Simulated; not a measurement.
# Phonon-limited resistivity of BaSi2 (P-3m1)

How good a conductor is BaSi2 (P-3m1) when only phonons scatter, and how much computing does the answer need?

Main program and level: unnamed code; DFT PBEsol, scalar-relativistic, plane waves, PAW.

## 1. Starting point

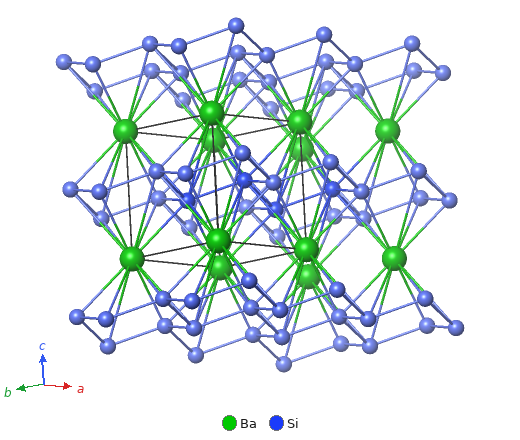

The starting structure, seen from a free direction (barium green, silicon blue). 2×1×1 cells are drawn. Some periodic images of atoms are drawn too.

Coordinates:

```cif
data_structure
_symmetry_space_group_name_H-M 'P 1'
_symmetry_Int_Tables_number 1
_cell_length_a 4.0470
_cell_length_b 4.0470
_cell_length_c 5.3300
_cell_angle_alpha 90.000
_cell_angle_beta 90.000
_cell_angle_gamma 120.000
_cell_volume 75.60
loop_
_atom_site_label
_atom_site_type_symbol
_atom_site_fract_x
_atom_site_fract_y
_atom_site_fract_z
_atom_site_occupancy
Ba1 Ba 0.00000 0.00000 0.00000 1
Si2 Si 0.33333 0.66667 0.43200 1
Si3 Si 0.66667 0.33333 0.56800 1
```

## 2. Relaxation

Lattice constant and positions set the bands and the force constants, so the cell is relaxed first.

input.yaml

```yaml
crystal:
  lattice:
    - [4.047, 0.0, 0.0]
    - [-2.0235, 3.5048048091, 0.0]
    - [0.0, 0.0, 5.33]
  atoms:
    - { symbol: Ba, position: [0.0, 0.0, 0.0] }
    - { symbol: Si, position: [0.3333333333, 0.6666666667, 0.432] }
    - { symbol: Si, position: [0.6666666667, 0.3333333333, 0.568] }
kpoints:
  mp_grid: { grid: [9, 9, 6] }
hamiltonian:
  xc: pbesol
scf:
  occupations: { method: gaussian, width: 0.1 }
output:
  forces: true
  stress: true
  eigenvalues: true
relax:
  adjacent_minimum: "off"
  f_tol: 0.005
  max_steps: 80
  cell: { stress_tol: 0.05 }
```

Started as:

```console
> dft run input.yaml --threads 8 --pin off --max-ram 16384MiB --backend cpu --events-out ev --progress --plain --runs-dir out
```

Numbers of over 12 decimals in the logs are rounded to 6 here.

Output:

```text
Engine: dft, x86_64-unknown-linux-gnu
Pseudopotentials: kind: paw
Pseudopotential: Ba, paw, valence charge 10, recommended cutoff 420 eV (normal), Ba.paw
Pseudopotential: Si, paw, valence charge 4, recommended cutoff 420 eV (normal), Si.paw
Functional definition: PBEsol
  exchange = pbesol_x
  correlation = pbesol_c
Crystal: 3 atoms, lattice volume = 75.600 Å³
Basis set: ecut = 420 eV, 1457 PW (Γ), exchange–correlation on 60×60×72 points (8 copies of the dense FFT grid, shifted against one another)
Bands: 13, of which v1, the nominal top of the filled ones, is band 9 counted from 1 (8 counted from 0)
Symmetry: 12 space group operations
Space group: P-3m1 (ITA 164), of the structure as read, at distance tolerance 4.2e-5 Å
k-points: 62 of 486
Non-local potential: Ba, projectors of the file, l = 0: 3, l = 1: 2, l = 2: 2, l = 3: 2
Non-local potential: Si, projectors of the file, l = 0: 2, l = 1: 2, l = 2: 2
PAW form: soft (Blöchl's): semilocal exchange-correlation on the pseudo side does not see the compensation charge
PAW frozen core: Ba, regenerated for the run's functional, and the local potential with it (the file was generated under x = pbe(κ = 0.804, μ = 0.219515), c = pbe(β = 0.066725))
PAW frozen core: Si, regenerated for the run's functional, and the local potential with it (the file was generated under x = pbe(κ = 0.804, μ = 0.219515), c = pbe(β = 0.066725))
PAW one-centre angular grid: Ba, 194 points (default); XC on 64 Gauss nodes
PAW one-centre angular grid: Si, 110 points (default); XC on 64 Gauss nodes
Initial density: superposition of atomic densities (neutral atoms: chi_scale 0, normalization atom), corrected by the library's trained network
Initial wavefunctions: pseudopotential atomic-orbital guess
Functional: x = pbesol(κ = 0.804, μ = 0.123457), c = pbesol(β = 0.046)
SCF iter   1: F=—  HF=-7106.892480 eV  |F-HF|=—  |Δ(HF+E_count)|=         —  Δρ=3.86e-3  dr2=3.28e-2  ethr=1.77e-3  ⟨swp⟩=6.6  Hψ=5739  notcnv=0
preconditioner: auto → Kerker (q_TF=auto, 2.148 Å⁻¹)  [metal: Δε(μ)=0.066 eV  Ē_g=9.830 eV  σ=0.100 eV  W_gap=0.35  n_scr=20 (ndim 8)  ℏωp=17.1 eV  f_vac=0.000  D(μ)=1.00/eV (n_scr^D=2)]
SCF iter   2: F=—  HF=-7106.886522 eV  |F-HF|=—  |Δ(HF+E_count)|=   5.96e-3  Δρ=2.39e-3  dr2=1.33e-2  ethr=1.82e-4  ⟨swp⟩=1.0  Hψ=1303  notcnv=0
SCF iter   3: F=—  HF=-7106.883116 eV  |F-HF|=—  |Δ(HF+E_count)|=   3.41e-3  Δρ=3.03e-4  dr2=6.91e-5  ethr=7.41e-5  ⟨swp⟩=2.0  Hψ=1028  notcnv=0
SCF iter   4: F=—  HF=-7106.883097 eV  |F-HF|=—  |Δ(HF+E_count)|=   1.90e-5  Δρ=1.15e-4  dr2=1.69e-5  ethr=3.84e-7  ⟨swp⟩=2.6  Hψ=1223  notcnv=0
SCF iter   5: F=—  HF=-7106.883096 eV  |F-HF|=—  |Δ(HF+E_count)|=   5.34e-7  Δρ=1.94e-5  dr2=5.96e-7  ethr=9.40e-8  ⟨swp⟩=2.1  Hψ=962  notcnv=0
SCF iter   6: F=-7106.883096 eV  HF=-7106.883096 eV  |F-HF|=2.49e-10  |Δ(HF+E_count)|=   1.66e-8  Δρ=5.10e-6  dr2=3.07e-8  ethr=5.56e-10  ⟨swp⟩=6.4  Hψ=4709  notcnv=0
SCF 1 converged in 6 iterations: F = -7106.883096 eV  dr2 = 3.07e-8
  greatest PAW one-centre occupation: 0.955 electrons in one spin orbital (limit 2), on the Ba atom at site 0 (counted from 0), in its partial waves of l = 0
relax step   1: F+E_penalty+E_count = -7106.88309626 eV  Δ(F+E_penalty+E_count) = +0.000e0 eV  max|allowed force component| = 1.044e-1 eV/Å  Δτ_max = 0.0000 Å  P = -1.279 GPa  Ω = 75.600 Å³  (6 SCF iters, dr2 threshold 1.00e-7 eV, accepted)
Crystal: 3 atoms, lattice volume = 74.009 Å³
Basis set: ecut = 420 eV, 1421 PW (Γ), exchange–correlation on 60×60×72 points (8 copies of the dense FFT grid, shifted against one another)
Initial density: handed on by an earlier stage of this run
Initial wavefunctions: those handed on with the density
iter 1 solved again at ethr=5.58e-6 eV; its pass at ethr=3.10e-3 eV (dr2=1.00e-3 eV) is discarded
SCF iter   1: F=—  HF=-7106.892954 eV  |F-HF|=—  |Δ(HF+E_count)|=         —  Δρ=6.98e-4  dr2=1.01e-3  ethr=5.58e-6  ⟨swp⟩=2.0  Hψ=6105  notcnv=0
preconditioner: auto → none  [metal: Δε(μ)=0.007 eV  Ē_g=9.879 eV  σ=0.100 eV  W_gap=0.04  n_scr=8 (ndim 8)  ℏωp=17.3 eV  f_vac=0.000  D(μ)=1.11/eV (n_scr^D=2)]
SCF iter   2: F=—  HF=-7106.892729 eV  |F-HF|=—  |Δ(HF+E_count)|=   2.24e-4  Δρ=3.64e-4  dr2=2.24e-4  ethr=5.58e-6  ⟨swp⟩=2.0  Hψ=1098  notcnv=0
SCF iter   3: F=—  HF=-7106.892651 eV  |F-HF|=—  |Δ(HF+E_count)|=   7.86e-5  Δρ=1.82e-4  dr2=1.88e-5  ethr=1.25e-6  ⟨swp⟩=2.2  Hψ=1085  notcnv=0
SCF iter   4: F=-7106.892647 eV  HF=-7106.892647 eV  |F-HF|=8.38e-9  |Δ(HF+E_count)|=   3.52e-6  Δρ=2.44e-5  dr2=2.68e-7  ethr=1.67e-9  ⟨swp⟩=5.2  Hψ=4930  notcnv=0
SCF 2 converged in 4 iterations: F = -7106.892647 eV  dr2 = 2.68e-7
relax step   2: F+E_penalty+E_count = -7106.89264736 eV  Δ(F+E_penalty+E_count) = -9.551e-3 eV  max|allowed force component| = 1.261e-1 eV/Å  Δτ_max = 0.0038 Å  P = -0.231 GPa  Ω = 74.009 Å³  energy of the carried Pulay correction = +1.354e-4 eV  (4 SCF iters, dr2 threshold 3.00e-7 eV, accepted)
Crystal: 3 atoms, lattice volume = 73.527 Å³
iter 1 solved again at ethr=6.16e-6 eV; its pass at ethr=3.10e-3 eV (dr2=1.11e-3 eV) is discarded
SCF iter   1: F=—  HF=-7106.897109 eV  |F-HF|=—  |Δ(HF+E_count)|=         —  Δρ=1.15e-3  dr2=1.14e-3  ethr=6.16e-6  ⟨swp⟩=1.6  Hψ=6248  notcnv=0
preconditioner: auto → none  [metal: Δε(μ)=0.009 eV  Ē_g=9.916 eV  σ=0.100 eV  W_gap=0.05  n_scr=8 (ndim 8)  ℏωp=17.3 eV  f_vac=0.000  D(μ)=1.34/eV (n_scr^D=8)]
SCF iter   2: F=—  HF=-7106.896909 eV  |F-HF|=—  |Δ(HF+E_count)|=   2.01e-4  Δρ=5.06e-4  dr2=1.57e-4  ethr=6.16e-6  ⟨swp⟩=1.9  Hψ=1054  notcnv=0
SCF iter   3: F=—  HF=-7106.896896 eV  |F-HF|=—  |Δ(HF+E_count)|=   1.27e-5  Δρ=1.18e-4  dr2=1.53e-5  ethr=8.70e-7  ⟨swp⟩=1.7  Hψ=1020  notcnv=0
SCF iter   4: F=—  HF=-7106.896895 eV  |F-HF|=—  |Δ(HF+E_count)|=   1.31e-6  Δρ=3.80e-5  dr2=4.20e-6  ethr=8.52e-8  ⟨swp⟩=2.3  Hψ=1247  notcnv=0
SCF iter   5: F=-7106.896894 eV  HF=-7106.896894 eV  |F-HF|=5.28e-9  |Δ(HF+E_count)|=   1.13e-6  Δρ=7.82e-6  dr2=2.47e-8  ethr=1.67e-9  ⟨swp⟩=5.0  Hψ=4870  notcnv=0
SCF 3 converged in 5 iterations: F = -7106.896894 eV  dr2 = 2.47e-8
relax step   3: F+E_penalty+E_count = -7106.89689373 eV  Δ(F+E_penalty+E_count) = -4.246e-3 eV  max|allowed force component| = 1.628e-2 eV/Å  Δτ_max = 0.0307 Å  P = -0.099 GPa  Ω = 73.527 Å³  energy of the carried Pulay correction = +1.770e-4 eV  (5 SCF iters, dr2 threshold 3.00e-7 eV, accepted)
[...]
relax step   4: F+E_penalty+E_count = -7106.89711102 eV  Δ(F+E_penalty+E_count) = -2.173e-4 eV  max|allowed force component| = 8.719e-4 eV/Å  Δτ_max = 0.0029 Å  P = +0.015 GPa  Ω = 73.408 Å³  energy of the carried Pulay correction = +1.873e-4 eV  (4 SCF iters, dr2 threshold 8.96e-8 eV, accepted)
Basis set: ecut = 420 eV, 1421 PW (Γ), exchange–correlation on 54×54×72 points (8 copies of the dense FFT grid, shifted against one another)
Initial wavefunctions: pseudopotential atomic-orbital guess (no wavefunctions were taken with the density)
iter 1 solved again at ethr=1.12e-7 eV; its pass at ethr=3.10e-3 eV (dr2=2.02e-5 eV) is discarded
SCF iter   1: F=—  HF=-7106.896961 eV  |F-HF|=—  |Δ(HF+E_count)|=         —  Δρ=1.67e-5  dr2=6.05e-8  ethr=1.12e-7  ⟨swp⟩=3.0  Hψ=8001  notcnv=0
preconditioner: auto → none  [metal: Δε(μ)=0.009 eV  Ē_g=9.921 eV  σ=0.100 eV  W_gap=0.05  n_scr=8 (ndim 8)  ℏωp=17.3 eV  f_vac=0.000  D(μ)=1.36/eV (n_scr^D=8)]
SCF iter   2: F=—  HF=-7106.896956 eV  |F-HF|=—  |Δ(HF+E_count)|=   4.90e-6  Δρ=8.14e-6  dr2=1.20e-8  ethr=3.36e-10  ⟨swp⟩=2.0  Hψ=1361  notcnv=0
SCF iter   3: F=—  HF=-7106.896956 eV  |F-HF|=—  |Δ(HF+E_count)|=   3.03e-8  Δρ=1.43e-6  dr2=4.15e-9  ethr=6.66e-11  ⟨swp⟩=2.7  Hψ=1302  notcnv=0
SCF iter   4: F=—  HF=-7106.896956 eV  |F-HF|=—  |Δ(HF+E_count)|=  7.13e-10  Δρ=4.16e-7  dr2=5.76e-11  ethr=2.31e-11  ⟨swp⟩=2.1  Hψ=1073  notcnv=0
SCF iter   5: F=-7106.896956 eV  HF=-7106.896956 eV  |F-HF|=4.55e-12  |Δ(HF+E_count)|=  8.46e-11  Δρ=7.60e-8  dr2=1.55e-12  ethr=1.00e-12  ⟨swp⟩=5.9  Hψ=3690  notcnv=0
SCF 5 converged in 5 iterations: F = -7106.896956 eV  dr2 = 1.55e-12
relax step   5: F+E_penalty+E_count = -7106.89695596 eV  Δ(F+E_penalty+E_count) = +1.551e-4 eV  max|allowed force component| = 8.437e-4 eV/Å  Δτ_max = 0.0000 Å  P = +0.012 GPa  Ω = 73.408 Å³  stress off target by 2.06e-2 GPa  SCF on the basis re-selected at this cell (its energy is not comparable with the rows above)  (5 SCF iters)
basis re-selected at this cell: Δ(F+E_penalty+E_count) = +1.551e-4 eV, ΔP = -0.004 GPa vs the last step (what re-selecting the basis moved, of the pressure what is left beyond the Pulay correction that the steps carried, after the strain that the cell walked since its last selection, with what the two solves' SCF thresholds leave and, on support functions, any second-order correction that the steps lacked; it is no measure of the basis error at this ecutwfc). The dense FFT grid was sized anew with the basis: this SCF ran on 27×27×36 points, the steps before it on 30×30×36, so part of this shift can come from that change (see relax.cell in the input reference). [rest of the remark cut]
SCF converged after 5 iterations
Free energy (F): -7106.896956 eV
Harris-Foulkes:  -7106.896956 eV  (|F-HF|=4.55e-12)
Internal energy: -7106.890145 eV  (E = F + TS)
E sigma→0 (E₀):  -7106.893551 eV
Entropy (-TS):   -0.006811 eV (-2.270 meV/atom)
Fermi energy:    9.080754 eV
--- Per-component energies (eV) ---
  E_band       = -14.377994
  E_kinetic    = 250.510899
  E_local      = -277.972817  (includes V_loc(G=0)·N_el)
  E_nonlocal   = 110.188935
  E_hartree    = 87.712208
  E_xc         = -277.380495
  E_vxc        = -230.879387  (∫ρ·V_xc dr)
  E_paw        = -6138.126057  (= ΣΔE_a)
  E_vpaw       = -41.650050  (= ΣTr[D̂ρ^β])
  E_aug_tail   = 0.000011  (compensation charges beyond the density's cutoff)
  E_ewald      = -862.037384
  E_core_change = 0.214554  (= ΣΔE_core)
  E_smearing   = -0.006811  (= −TS)
  E_closure    = 0.000000  (closes the sum)
  Σ components = -7106.896956   (vs F -7106.896956, Δ=0.00e0)
--- Forces (eV/Å), atoms counted from 1 ---
  atom   1  Ba     0.00000000     0.00000000     0.00000000
  atom   2  Si     0.00000000     0.00000000     0.00084371
  atom   3  Si     0.00000000     0.00000000    -0.00084371
  max |Σ_I F_I| component: 1.39e-17 eV/Å
--- Stress (GPa, compression-positive) ---
        0.020583       0.000000       0.000000
        0.000000       0.020583      -0.000000
        0.000000      -0.000000      -0.006168
  P = ⅓ Tr σ = 0.0117 GPa (0.117 kbar)
--- Band table (eV; the first three rows and the last of 62) ---
  k-point 0: bands = [... 5 lower, 6.2973, 7.1667, 7.1667, 7.9715, 9.3059, 11.0032, 11.0032, 12.5911]
  k-point 1: bands = [... 5 lower, 5.6837, 7.2161, 7.2161, 8.5397, 9.3792, 10.6003, 10.6003, 12.1907]
  k-point 2: bands = [... 5 lower, 4.7987, 7.3251, 7.3251, 9.2809, 9.7508, 10.0734, 10.0734, 11.5891]
  k-point 61: bands = [... 5 lower, 0.8244, 4.9866, 7.7320, 7.7320, 11.0460, 12.4030, 12.4030, 13.2337]
--- Relaxed structure (4 steps of the walk, 4 accepted, 1 SCFs on fresh bases) ---
  F+E_penalty+E_count = -7106.89695596 eV   max|allowed force component| = 8.437e-4 eV/Å   (the final SCF, on the basis selected at the relaxed cell)
  cell:  # Å, volume = 73.4083 Å³
    - [4.032225, 0, -1.3239385460592638e-17]
    - [-2.016113, 3.492010, 6.6196927302963196e-18]
    - [-1.7436601063779604e-17, 0, 5.213445]
  atoms:
    - { symbol: Ba, position: [0, 0, 0] }
    - { symbol: Si, position: [0.333333, 0.666667, 0.439026] }
    - { symbol: Si, position: [0.666667, 0.333333, 0.560974] }
```

The job ended after 3.3 s (8 threads of Intel Xeon Platinum 8488C (Sapphire Rapids), shared host; peak memory 0.54 GiB; 19 s of CPU time).

Step by step:

| step | energy less that of the first step (eV) | largest force component (eV/Å) | pressure (GPa) | volume (Å³) |
| --- | --- | --- | --- | --- |
| 1 | 0.0000 | 0.1044 | -1.28 | 75.60 |
| 2 | -0.0096 | 0.1261 | -0.23 | 74.01 |
| 3 | -0.0138 | 0.0163 | -0.10 | 73.53 |
| 4 | -0.0140 | 0.0009 | 0.02 | 73.41 |
| 5* | -0.0139 | 0.0008 | 0.01 | 73.41 |

Relaxation steps marked * repeat the geometry before them on a plane-wave basis chosen anew for their cell, so energy and pressure can jump there.

The run keeps the 12 symmetry operations that it works with, so distortions that break them were not tested.

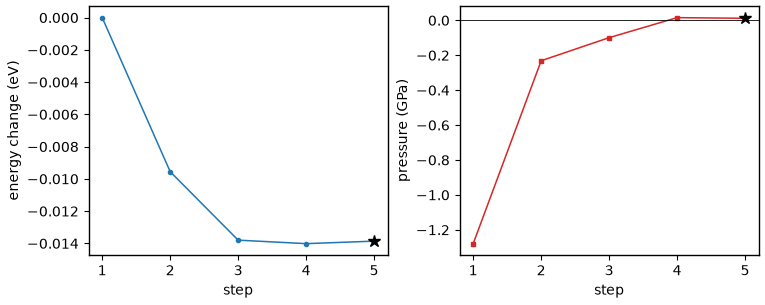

Energy and pressure along the relaxation. Stars mark steps on a basis chosen anew.

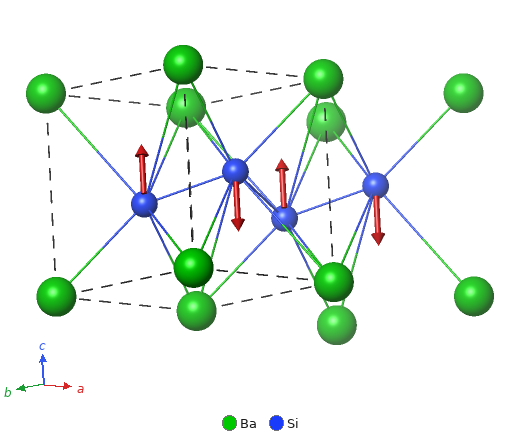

Displacements in the relaxation, exaggerated, measured against the changing cell; the longest in the cell stands for 0.04 Å. 2×1×1 cells are drawn. Some periodic images of atoms are drawn too.

| conventional cell, symmetrised | before | after | change |
| --- | --- | --- | --- |
| a (Å) | 4.047 | 4.032 | -0.4 % |
| b (Å) | 4.047 | 4.032 | -0.4 % |
| c (Å) | 5.330 | 5.213 | -2.2 % |
| volume (Å³/atom) | 25.20 | 24.47 | -2.9 % |

The atoms that moved most (Å, as changes of fractional coordinates times the final cell):

| atom | dx | dy | dz | length |
| --- | --- | --- | --- | --- |
| Si2 | 0.000 | 0.000 | 0.037 | 0.037 |
| Si3 | 0.000 | 0.000 | -0.037 | 0.037 |

Final coordinates:

```cif
data_structure
_symmetry_space_group_name_H-M 'P 1'
_symmetry_Int_Tables_number 1
_cell_length_a 4.0322
_cell_length_b 4.0322
_cell_length_c 5.2134
_cell_angle_alpha 90.000
_cell_angle_beta 90.000
_cell_angle_gamma 120.000
_cell_volume 73.41
loop_
_atom_site_label
_atom_site_type_symbol
_atom_site_fract_x
_atom_site_fract_y
_atom_site_fract_z
_atom_site_occupancy
Ba1 Ba 0.00000 0.00000 0.00000 1
Si2 Si 0.33333 0.66667 0.43903 1
Si3 Si 0.66667 0.33333 0.56097 1
```

Numbers from this step:

* pressure: 0.01167 GPa
* volume per atom: 24.47 Å³
* metallic on mesh: yes
* gap on the k-mesh: 0 eV

The largest force is now 8.4e-4 eV/Å and the largest stress component 0.021 GPa.

(Continued in part 2 of 4.)

[Logs are printed without paths, hosts, clocks, repeated set-up lines and the standing remarks that a program may print on its own settings, such as how far it seeks lower states.]

[Hosts, paths, dates, database ids (printed as entryN), source tags and the programs' standing remarks are cut or masked in the printed files.]
